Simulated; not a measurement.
**C on a Al(111) slab cut from the Fm-3m phase: an adsorbate along a line and in height**

Aim: map the energy of C on a Al(111) slab cut from the Fm-3m phase (3 atoms of substrate and one adsorbate in a 1 × 1 cell) over two coordinates, and find its wells, ridges and stiffness.

Computed with an electronic-structure code (DFT PBE, scalar-relativistic, plane waves, PAW, unless a step's input says otherwise).

26 further runs of the same task are left out: 1 for a known fault of the program, 25 set aside as unsound or not needed. Runs told in other sessions of the task aren't counted.

## (1) The system as given

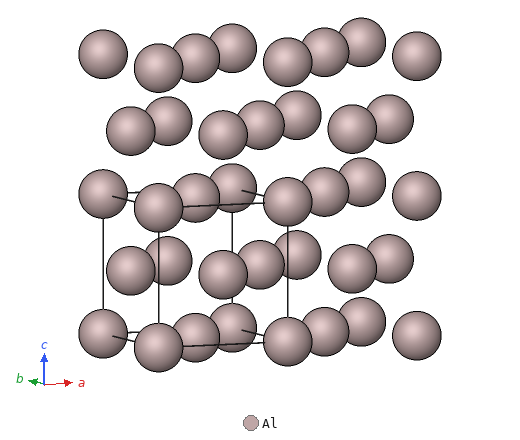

Start, viewed slightly off an axis; aluminium light grey. 2×1×2 cells are drawn. Atoms on the faces are drawn again on the opposite ones. The cell drawn here is the conventional one.

Coordinates:

```cif
data_structure
_symmetry_space_group_name_H-M 'P 1'
_symmetry_Int_Tables_number 1
_cell_length_a 2.8568
_cell_length_b 2.8568
_cell_length_c 2.8568
_cell_angle_alpha 60.000
_cell_angle_beta 60.000
_cell_angle_gamma 60.000
_cell_volume 16.49
loop_
_atom_site_label
_atom_site_type_symbol
_atom_site_fract_x
_atom_site_fract_y
_atom_site_fract_z
_atom_site_occupancy
Al1 Al 0.00000 0.00000 0.00000 1
```

It is the result of an earlier relaxation at this level (volume 16.49 Å³/atom; gap on the mesh: none (metal)).

## (2) The clean substrate in the cell of the map

A dipole layer in the vacuum cancels the field that periodic copies would set up if the slab's two faces differ.

Contents of input.yaml:

```yaml
crystal:
  lattice:
    - [2.8567582918, 0.0, 0.0]
    - [-1.4283791459, 2.4740252532, 0.0]
    - [0.0, 0.0, 21.601378209]
  atoms:
    - { symbol: Al, position: [0.6666666667, 0.3333333333, 0.18517337] }
    - { symbol: Al, position: [0.3333333333, 0.6666666667, 0.2916813796] }
    - { symbol: Al, position: [0.0, 0.0, 0.3981865474] }
basis:
  ecutwfc: 420
kpoints:
  mp_grid: { grid: [9, 9, 1] }
hamiltonian:
  xc: pbe
  pseudopotentials: { kind: paw, paw: { folder: soft_1 } }
scf:
  occupations: { method: gaussian, width: 0.1 }
output:
  forces: true
  eigenvalues: true
  write_density: true
  write_potential: true
  elf: true
  volumetric_format: npy
efield:
  axis: 3
  dipole_correction: true
  ramp_width: 0.04
```

Started as:

```console
dft run input.yaml --threads 1 --pin off --max-ram 3072MiB --backend cpu --events-out ev --progress --plain --runs-dir out
```

Output, shortened:

```text
Warning: RAYON_NUM_THREADS=1 ignored (pool sized by the plan → 1); use --threads N
[...]
Pseudopotentials: kind: paw
Pseudopotential: Al, paw, valence charge 3, recommended cutoff 420 eV (normal), <dir>
Functional definition: PBE
[...]
Crystal: 3 atoms, lattice volume = 152.672 Å³
Basis set: ecut = 420 eV, 2989 PW (Γ), exchange–correlation on 40×40×300 points (8 copies of the dense FFT grid, shifted against one another)
Bands: 9, of which v1, the nominal top of the filled ones, is band 5 counted from 1 (4 counted from 0)
Symmetry: 6 space group operations
k-points: 12 of 81 (time reversal used)
[...]
SCF iter   1: F=—  HF=-1612.284786 eV  |F-HF|=—  |Δ(HF+E_count)|=         —  Δρ=1.76e-2  dr2=3.34e0  ethr=3.10e-3  p=-0.000 e·Å  D=-9.68e-10 V/Å  ΔV_dip=0.00 eV  dr2_dipole=3.70e-8  V_vac-E_F(+/−)=6.54/6.54 eV  ⟨swp⟩=9.0  Hψ=1120  notcnv=0
[...]
SCF iter   9: F=-1611.731488 eV  HF=-1611.731488 eV  |F-HF|=7.99e-8  |Δ(HF+E_count)|=   4.31e-7  Δρ=2.74e-6  dr2=9.72e-8  ethr=1.11e-9  p=-0.000 e·Å  D=-2.84e-8 V/Å  ΔV_dip=0.00 eV  dr2_dipole=3.42e-8  V_vac-E_F(+/−)=3.91/3.91 eV  ⟨swp⟩=15.2  Hψ=1007  notcnv=0
[...]
WARN: The input density's exchange-correlation potential varies sharply where the density is thin. Do not read a vacuum level from v_tot or v_xc, or from such a field of the output density. On a cell that repeats whose density bears no net charge and no dipole along the vacuum's axis use [...]
SCF converged after 9 iterations
Free energy (F): -1611.731488 eV
[...]
E sigma→0 (E₀):  -1611.720199 eV
Entropy (-TS):   -0.022579 eV (-7.526 meV/atom)
Fermi energy:    -0.016493 eV
Dipole field:    D = -0.000285 V/Å  (p = -0.000240 e·Å, saw-weighted, corrected)
Work function:   Φ+ = 3.9108 eV   Φ− = 3.9047 eV
Levels:          The Fermi level and band energies are counted from a zero that moves with the ramp; work functions are not
[...]
--- Forces (eV/Å), atoms counted from 1 ---
  atom   1  Al     0.00000000     0.00000000    -0.17424076
  atom   2  Al     0.00000000     0.00000000    -0.00012057
  atom   3  Al     0.00000000    -0.00000000     0.17445543
[...]
--- Band table (eV; the first three rows and the last of 12) ---
  k-point 0: bands = ["-10.6688", "-8.9195", "-6.2051", "-3.1071", "0.4581", "2.9271", "3.7023", "4.7404", "4.7985"]
[...]
```

Run time: 3.3 s. Hardware: 1 thread of Arm Neoverse V2, shared host; peak memory 0.32 GiB.

This gives work function 3.91 eV.

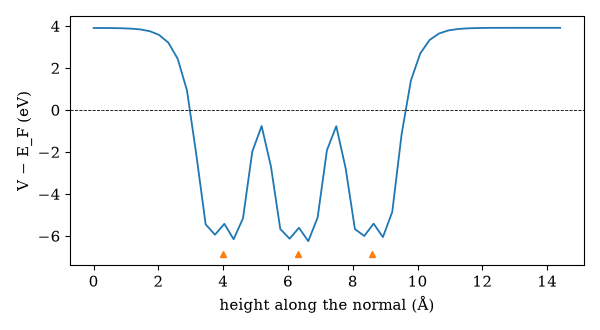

Plane-averaged electrostatic potential energy of an electron across the slab, counted from the Fermi level; triangles mark the atomic planes. The flat parts are the vacuum levels.

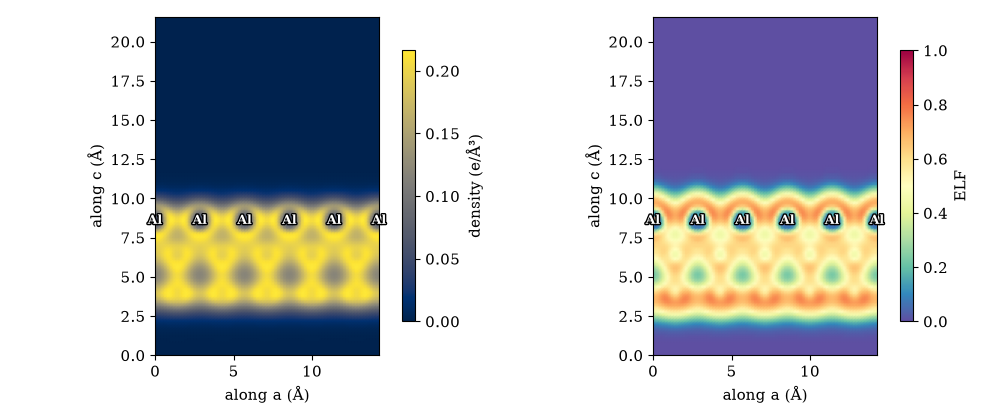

Density (left) and ELF (right) in a lattice plane of the grid's cell (edges 2.86 and 21.60 Å, at 0.000 of the third edge), which holds Al. Only atoms in the plane are labelled. Both are smooth fields of the valence electrons: close to the nuclei they are not physical.

Outside the cores ELF peaks at 0.77 beside Al, off the lines to its neighbours, 1.1 Å from Al; 0.66 on the Al–Al line, 1.1 Å from Al.

## (3) Setting up the map

Atoms count from 1 in the order of the input.

C is moved along a line over the surface and along the normal, above a rigid substrate.

- position of C4 along the long diagonal of the hexagonal surface cell, from above Al3: 9 values from 0.00 to 4.40 Å, periodic
- height of C4 above the plane of Al3: 8 values from 0.63 to 3.73 Å

Nothing else is relaxed. Points are written as (first, second).

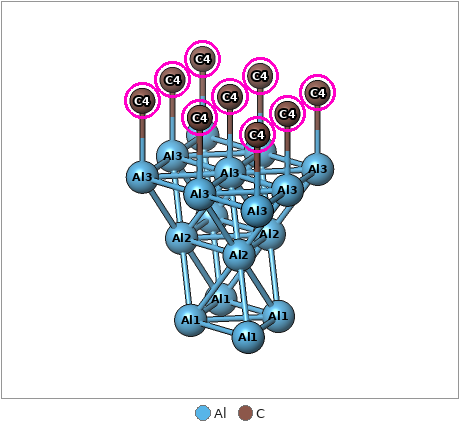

The geometry at (0.00 Å, 2.53 Å). Rings mark the moved atoms.

Of the runs on the grid, 8 are shown in the steps below; the others differ only in the two coordinates.

## (4) Point (0.00 Å, 2.53 Å)

input.yaml, as its differences from that of step 2:

```diff
@@ -9,2 +9,3 @@
     - { symbol: Al, position: [0.0, 0.0, 0.3981865474] }
+    - { symbol: C, position: [0.0, 0.0, 0.515308704], spin: 2.0 }
 basis:
@@ -21,6 +22,5 @@
   eigenvalues: true
-  write_density: true
-  write_potential: true
-  elf: true
-  volumetric_format: npy
+  populations: true
+magnetization:
+  spin_polarized: true
 efield:
```

Started as:

```console
dft run input.yaml --threads 1 --pin off --max-ram 3072MiB --backend cpu --events-out ev --progress --plain --runs-dir out
```

Output, shortened:

```text
Warning: RAYON_NUM_THREADS=1 ignored (pool sized by the plan → 1); use --threads N
[...]
[... 2 set-up lines as earlier in the session ...]
Pseudopotential: C, paw, valence charge 4, recommended cutoff 420 eV (normal), <dir>
[... 1 set-up line as earlier in the session ...]
[...]
Crystal: 4 atoms, lattice volume = 152.672 Å³
Basis set: ecut = 420 eV, 2989 PW (Γ), exchange–correlation on 40×40×300 points (8 copies of the dense FFT grid, shifted against one another)
Bands: 12, of which v1, the nominal top of the filled ones, is band 7 counted from 1 (6 counted from 0)
[... 1 set-up line as earlier in the session ...]
k-points: 12 of 81 (time reversal used)
[...]
Starting moments: Σ|m| = 2 μB on 1 of 4 sites
[...]
Entropy (-TS):   -0.014239 eV (-3.560 meV/atom)
Fermi energy:    -0.375182 eV
Dipole field:    D = -0.117844 V/Å  (p = -0.099427 e·Å, saw-weighted, corrected)
Work function:   Φ+ = 6.6525 eV   Φ− = 4.1069 eV
Levels:          The Fermi level and band energies are counted from a zero that moves with the ramp; work functions are not
[...]
--- Forces (eV/Å), atoms counted from 1 ---
  atom   1  Al     0.00000000     0.00000000    -0.15410908
  atom   2  Al     0.00000000    -0.00000000     0.11755668
  atom   3  Al     0.00000000    -0.00000000     1.52541179
  atom   4  C      0.00000000    -0.00000000    -1.48885953
[...]
--- Band table (eV; the first three rows and the last of 24) ---
  k-point 0 ↑: bands = ["-11.0804", "-10.5582", "-8.9983", "-6.2822", "-3.4392", "-1.0692", "1.6718", "2.7805", "2.7805", "3.6440", "5.1015", "6.1976"]
[...]
--- Löwdin populations: 4 sites ---
  site symbol       q [e]    m [muB]
     0     Al      2.9472    -0.0040
     1     Al      2.9624     0.0132
     2     Al      2.8357    -0.0043
     3      C      4.1021     0.2694
  spilling = 0.011738 (of n_electrons = 13.000000)
```

Run time: 14 s. Hardware: 1 thread of Arm Neoverse V2, shared host; peak memory 0.33 GiB.

Read from this run: work function 6.65 eV (top face), 4.11 eV (bottom face); dipole along +c -0.099 e·Å per cell.

## (5) Grid point (0.55 Å, 3.03 Å)

input.yaml, as its differences from that of step 4:

```diff
@@ -9,3 +9,3 @@
     - { symbol: Al, position: [0.0, 0.0, 0.3981865474] }
-    - { symbol: C, position: [0.0, 0.0, 0.515308704], spin: 2.0 }
+    - { symbol: C, position: [0.1111111111, -0.1111111111, 0.5384553752], spin: 2.0 }
 basis:
```

Started as:

```console
dft run input.yaml --threads 1 --pin off --max-ram 3072MiB --backend cpu --events-out ev --progress --plain --runs-dir out
```

Output, shortened:

```text
[...]
SCF converged after 22 iterations
Magnetization: 0.6830 μB (6.8415 up, 6.1585 down)
Absolute magnetization: 0.7072 μB (∫|ρ↑−ρ↓|, with the PAW one-centre terms)
Spin contamination: 0.0897 ħ² per cell (⟨S²⟩ above its minimum at these occupations)
Per-site moments (μB) at R_I (Å): [(0.008182435462792247, 1.167722407848567), (0.02186731550852857, 1.1677018278631628), (0.007057276529083237, 1.1677018278631628), (0.5035369410278182, 1.1784127953727443)]
Free energy (F): -1856.450190 eV
[...]
E sigma→0 (E₀):  -1856.442385 eV
Entropy (-TS):   -0.015611 eV (-3.903 meV/atom)
Fermi energy:    -0.193571 eV
Dipole field:    D = -0.102209 V/Å  (p = -0.086236 e·Å, saw-weighted, corrected)
Work function:   Φ+ = 6.2749 eV   Φ− = 4.0671 eV
Levels:          The Fermi level and band energies are counted from a zero that moves with the ramp; work functions are not
[...]
--- Forces (eV/Å), atoms counted from 1 ---
  atom   1  Al     0.00455697    -0.00263097    -0.21862540
  atom   2  Al     0.01903312    -0.01098878     0.00675101
  atom   3  Al     0.05164573    -0.02981768     1.00968370
  atom   4  C     -0.07523554     0.04343726    -0.79781537
[...]
--- Band table (eV; the first three rows and the last of 50) ---
  k-point 0 ↑: bands = ["-10.8797", "-10.3864", "-9.0402", "-6.3047", "-3.3882", "-1.4815", "1.1520", "2.8148", "2.8259", "3.5502", "4.9480", "5.9253"]
[...]
--- Löwdin populations: 4 sites ---
  site symbol       q [e]    m [muB]
     0     Al      2.9510     0.0204
     1     Al      2.9491     0.0383
     2     Al      2.8807     0.0094
     3      C      4.0681     0.6112
  spilling = 0.011614 (of n_electrons = 13.000000)
```

It took 22 s on 1 thread of Arm Neoverse V2, shared host; peak memory 0.37 GiB.

Read from this run: work function 6.27 eV (top face), 4.07 eV (bottom face); dipole along +c -0.086 e·Å per cell.

## (6) Point (1.10 Å, 3.73 Å)

input.yaml, as its differences from that of step 5:

```diff
@@ -9,3 +9,3 @@
     - { symbol: Al, position: [0.0, 0.0, 0.3981865474] }
-    - { symbol: C, position: [0.1111111111, -0.1111111111, 0.5384553752], spin: 2.0 }
+    - { symbol: C, position: [0.2222222222, -0.2222222222, 0.570860715], spin: 2.0 }
 basis:
```

Started as:

```console
dft run input.yaml --threads 1 --pin off --max-ram 3072MiB --backend cpu --events-out ev --progress --plain --runs-dir out
```

Output, shortened:

```text
Warning: RAYON_NUM_THREADS=1 ignored (pool sized by the plan → 1); use --threads N
[...]
[... 4 set-up lines as earlier in the session ...]
[...]
Crystal: 4 atoms, lattice volume = 152.672 Å³
Basis set: ecut = 420 eV, 2989 PW (Γ), exchange–correlation on 40×40×300 points (8 copies of the dense FFT grid, shifted against one another)
Bands: 12, of which v1, the nominal top of the filled ones, is band 7 counted from 1 (6 counted from 0)
Symmetry: 2 space group operations
k-points: 25 of 81 (time reversal used)
[...]
Starting moments: Σ|m| = 2 μB on 1 of 4 sites
[...]
Entropy (-TS):   -0.027162 eV (-6.791 meV/atom)
Fermi energy:    -0.119372 eV
Dipole field:    D = -0.098904 V/Å  (p = -0.083447 e·Å, saw-weighted, corrected)
Work function:   Φ+ = 6.1432 eV   Φ− = 4.0068 eV
Levels:          The Fermi level and band energies are counted from a zero that moves with the ramp; work functions are not
[...]
--- Forces (eV/Å), atoms counted from 1 ---
  atom   1  Al     0.00085772    -0.00049521    -0.24512478
  atom   2  Al     0.00527883    -0.00304773    -0.02215964
  atom   3  Al     0.00846443    -0.00488694     0.50769435
  atom   4  C     -0.01460112     0.00842996    -0.24040159
[...]
--- Band table (eV; the first three rows and the last of 50) ---
  k-point 0 ↑: bands = ["-10.7899", "-10.2452", "-9.0158", "-6.2713", "-3.2044", "-1.6808", "0.7650", "2.8862", "2.8892", "3.3955", "4.7840", "5.8134"]
[...]
--- Löwdin populations: 4 sites ---
  site symbol       q [e]    m [muB]
     0     Al      2.9538     0.0107
     1     Al      2.9426     0.0074
     2     Al      2.9072     0.0045
     3      C      4.0440     0.6643
  spilling = 0.011721 (of n_electrons = 13.000000)
```

It took 29 s on 1 thread of Arm Neoverse V2, shared host; peak memory 0.37 GiB.

From the log: work function 6.14 eV (top face), 4.01 eV (bottom face); dipole along +c -0.083 e·Å per cell.

## (7) The run at (3.30 Å, 1.01 Å)

input.yaml, as its differences from that of step 6:

```diff
@@ -9,3 +9,3 @@
     - { symbol: Al, position: [0.0, 0.0, 0.3981865474] }
-    - { symbol: C, position: [0.2222222222, -0.2222222222, 0.570860715], spin: 2.0 }
+    - { symbol: C, position: [0.6666666667, -0.6666666667, 0.4449428234], spin: 2.0 }
 basis:
```

Started as:

```console
dft run input.yaml --threads 1 --pin off --max-ram 3072MiB --backend cpu --events-out ev --progress --plain --runs-dir out
```

Output, shortened:

```text
[...]
WARN: the starting moments were not kept: the SCF closed with an absolute magnetisation of 1.5e-5 μB, where they sum to 2 μB in size (1 site). That is at most 0.1 of that sum. Measured as dr2_m measures the in/out step, that magnetisation stands 7.2e-11 eV from none, at or under the [...]
SCF converged after 29 iterations
Magnetization: -0.0000 μB (6.5000 up, 6.5000 down)
Absolute magnetization: 0.0000 μB (∫|ρ↑−ρ↓|, with the PAW one-centre terms)
Spin contamination: 0.0000 ħ² per cell (⟨S²⟩ above its minimum at these occupations)
Per-site moments (μB) at R_I (Å): [(3.3465576136452506e-7, 1.167722407887619), (9.641592811852072e-7, 1.1677018279039795), (-3.1998004280313355e-9, 0.7977856624735477), (-5.46089479745828e-6, 0.7977856624735477)]
Free energy (F): -1859.230736 eV
[...]
E sigma→0 (E₀):  -1859.223998 eV
Entropy (-TS):   -0.013475 eV (-3.369 meV/atom)
Fermi energy:    -0.700187 eV
Dipole field:    D = -0.133627 V/Å  (p = -0.112744 e·Å, saw-weighted, corrected)
Work function:   Φ+ = 7.0452 eV   Φ− = 4.1587 eV
Levels:          The Fermi level and band energies are counted from a zero that moves with the ramp; work functions are not
[...]
--- Forces (eV/Å), atoms counted from 1 ---
  atom   1  Al     0.00000000     0.00000000    -0.40609587
  atom   2  Al     0.00000000    -0.00000000    -0.08941582
  atom   3  Al     0.00000000     0.00000000    -0.11745015
  atom   4  C     -0.00000000    -0.00000000     0.61296024
[...]
--- Band table (eV; the first three rows and the last of 24) ---
  k-point 0 ↑: bands = ["-13.7229", "-10.9939", "-8.4803", "-5.2826", "-2.4153", "0.7827", "1.0236", "1.0236", "3.2052", "4.5966", "5.8185", "6.6325"]
[...]
--- Löwdin populations: 4 sites ---
  site symbol       q [e]    m [muB]
     0     Al      2.9465     0.0000
     1     Al      2.9668     0.0000
     2     Al      2.3728     0.0000
     3      C      4.5166    -0.0000
  spilling = 0.015175 (of n_electrons = 13.000000)
```

It took 16 s on 1 thread of Arm Neoverse V2, shared host; peak memory 0.33 GiB.

From the log: work function 7.05 eV (top face), 4.16 eV (bottom face); dipole along +c -0.113 e·Å per cell.

## (8) The run at (3.30 Å, 2.53 Å)

input.yaml, as its differences from that of step 7:

```diff
@@ -9,3 +9,3 @@
     - { symbol: Al, position: [0.0, 0.0, 0.3981865474] }
-    - { symbol: C, position: [0.6666666667, -0.6666666667, 0.4449428234], spin: 2.0 }
+    - { symbol: C, position: [0.6666666667, -0.6666666667, 0.515308704], spin: 2.0 }
 basis:
```

Started as:

```console
dft run input.yaml --threads 1 --pin off --max-ram 3072MiB --backend cpu --events-out ev --progress --plain --runs-dir out
```

Output, shortened:

```text
Warning: RAYON_NUM_THREADS=1 ignored (pool sized by the plan → 1); use --threads N
[...]
[... 4 set-up lines as earlier in the session ...]
[...]
Crystal: 4 atoms, lattice volume = 152.672 Å³
Basis set: ecut = 420 eV, 2989 PW (Γ), exchange–correlation on 40×40×300 points (8 copies of the dense FFT grid, shifted against one another)
Bands: 12, of which v1, the nominal top of the filled ones, is band 7 counted from 1 (6 counted from 0)
[... 1 set-up line as earlier in the session ...]
k-points: 12 of 81 (time reversal used)
[...]
Starting moments: Σ|m| = 2 μB on 1 of 4 sites
[...]
Entropy (-TS):   -0.013896 eV (-3.474 meV/atom)
Fermi energy:    -0.232719 eV
Dipole field:    D = -0.096329 V/Å  (p = -0.081275 e·Å, saw-weighted, corrected)
Work function:   Φ+ = 6.2576 eV   Φ− = 4.1767 eV
Levels:          The Fermi level and band energies are counted from a zero that moves with the ramp; work functions are not
[...]
--- Forces (eV/Å), atoms counted from 1 ---
  atom   1  Al     0.00000000     0.00000000    -0.16629814
  atom   2  Al     0.00000000     0.00000000     0.06301634
  atom   3  Al    -0.00000000    -0.00000000     1.51733586
  atom   4  C      0.00000000    -0.00000000    -1.41405614
[...]
--- Band table (eV; the first three rows and the last of 24) ---
  k-point 0 ↑: bands = ["-11.0661", "-10.5754", "-8.9167", "-6.2100", "-3.3864", "-1.0183", "1.7141", "2.5942", "2.5942", "3.7794", "5.1181", "5.9966"]
[...]
--- Löwdin populations: 4 sites ---
  site symbol       q [e]    m [muB]
     0     Al      2.9485    -0.0006
     1     Al      2.9673     0.0034
     2     Al      2.8238    -0.0319
     3      C      4.1087     0.4416
  spilling = 0.011671 (of n_electrons = 13.000000)
```

Wall time 11 s (1 thread of Arm Neoverse V2, shared host); peak memory 0.33 GiB.

Read from this run: work function 6.26 eV (top face), 4.18 eV (bottom face); dipole along +c -0.081 e·Å per cell.

## (9) Point (3.30 Å, 3.73 Å)

input.yaml, as its differences from that of step 8:

```diff
@@ -9,3 +9,3 @@
     - { symbol: Al, position: [0.0, 0.0, 0.3981865474] }
-    - { symbol: C, position: [0.6666666667, -0.6666666667, 0.515308704], spin: 2.0 }
+    - { symbol: C, position: [0.6666666667, -0.6666666667, 0.570860715], spin: 2.0 }
 basis:
```

Started as:

```console
dft run input.yaml --threads 1 --pin off --max-ram 3072MiB --backend cpu --events-out ev --progress --plain --runs-dir out
```

Output, shortened:

```text
[...]
SCF converged after 24 iterations
Magnetization: 0.5880 μB (6.7940 up, 6.2060 down)
Absolute magnetization: 0.6835 μB (∫|ρ↑−ρ↓|, with the PAW one-centre terms)
Spin contamination: 0.1415 ħ² per cell (⟨S²⟩ above its minimum at these occupations)
Per-site moments (μB) at R_I (Å): [(-0.007921470748723744, 1.167722407887619), (-0.004720640515737723, 1.1677018279039795), (-0.011666278201599814, 1.1677018279039795), (0.5110608642740464, 1.1784127953744927)]
Free energy (F): -1856.094114 eV
[...]
E sigma→0 (E₀):  -1856.080174 eV
Entropy (-TS):   -0.027880 eV (-6.970 meV/atom)
Fermi energy:    -0.115333 eV
Dipole field:    D = -0.098518 V/Å  (p = -0.083122 e·Å, saw-weighted, corrected)
Work function:   Φ+ = 6.1377 eV   Φ− = 4.0095 eV
Levels:          The Fermi level and band energies are counted from a zero that moves with the ramp; work functions are not
[...]
--- Forces (eV/Å), atoms counted from 1 ---
  atom   1  Al     0.00000000     0.00000000    -0.21786790
  atom   2  Al     0.00000000     0.00000000    -0.01867675
  atom   3  Al     0.00000000    -0.00000000     0.47849682
  atom   4  C     -0.00000000    -0.00000000    -0.24196066
[...]
--- Band table (eV; the first three rows and the last of 24) ---
  k-point 0 ↑: bands = ["-10.7743", "-10.2494", "-9.0013", "-6.2579", "-3.1904", "-1.6631", "0.7772", "2.8677", "2.8677", "3.4043", "4.7908", "5.8150"]
[...]
--- Löwdin populations: 4 sites ---
  site symbol       q [e]    m [muB]
     0     Al      2.9539    -0.0118
     1     Al      2.9442    -0.0074
     2     Al      2.9061    -0.0236
     3      C      4.0441     0.6320
  spilling = 0.011669 (of n_electrons = 13.000000)
```

Run time: 12 s. Hardware: 1 thread of Arm Neoverse V2, shared host; peak memory 0.33 GiB.

From the log: work function 6.14 eV (top face), 4.01 eV (bottom face); dipole along +c -0.083 e·Å per cell.

(Continued in part 2 of 2.)
